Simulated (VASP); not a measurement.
# Density of states of Sb

Antimony (Sb) in the trigonal space group R3̄m, with a = 4.308 Å and c = 11.274 Å. A PBE calculation with spin–orbit coupling by VASP (10 × 10 × 10 k-points). Zero is the Fermi level.

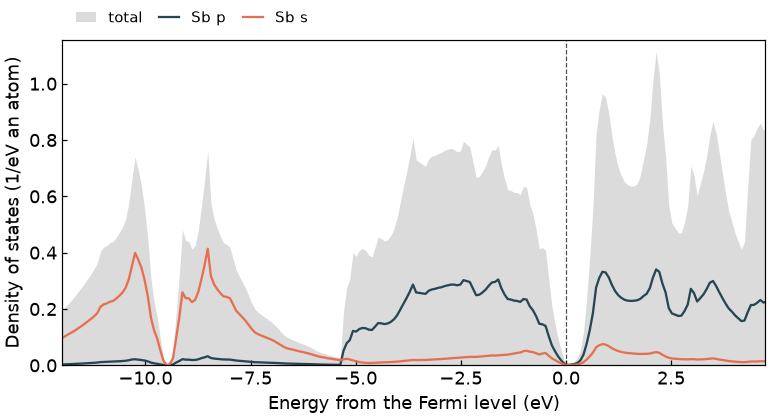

The density of states at the Fermi level is 0.0039 per eV and atom. The Fermi level lies in a dip, since the 2 eV below it average 0.51. What lies between the atoms' spheres is in the total alone.

Measured cost: 3 min on 2 MPI ranks of Intel Xeon Platinum 8259CL at 2.50GHz (Skylake/Cascade Lake), shared host (VASP, SCF and DOS, PBE, spin-orbit, Sb, 2 atoms, k-mesh 10×10×10, cutoff 400 eV).
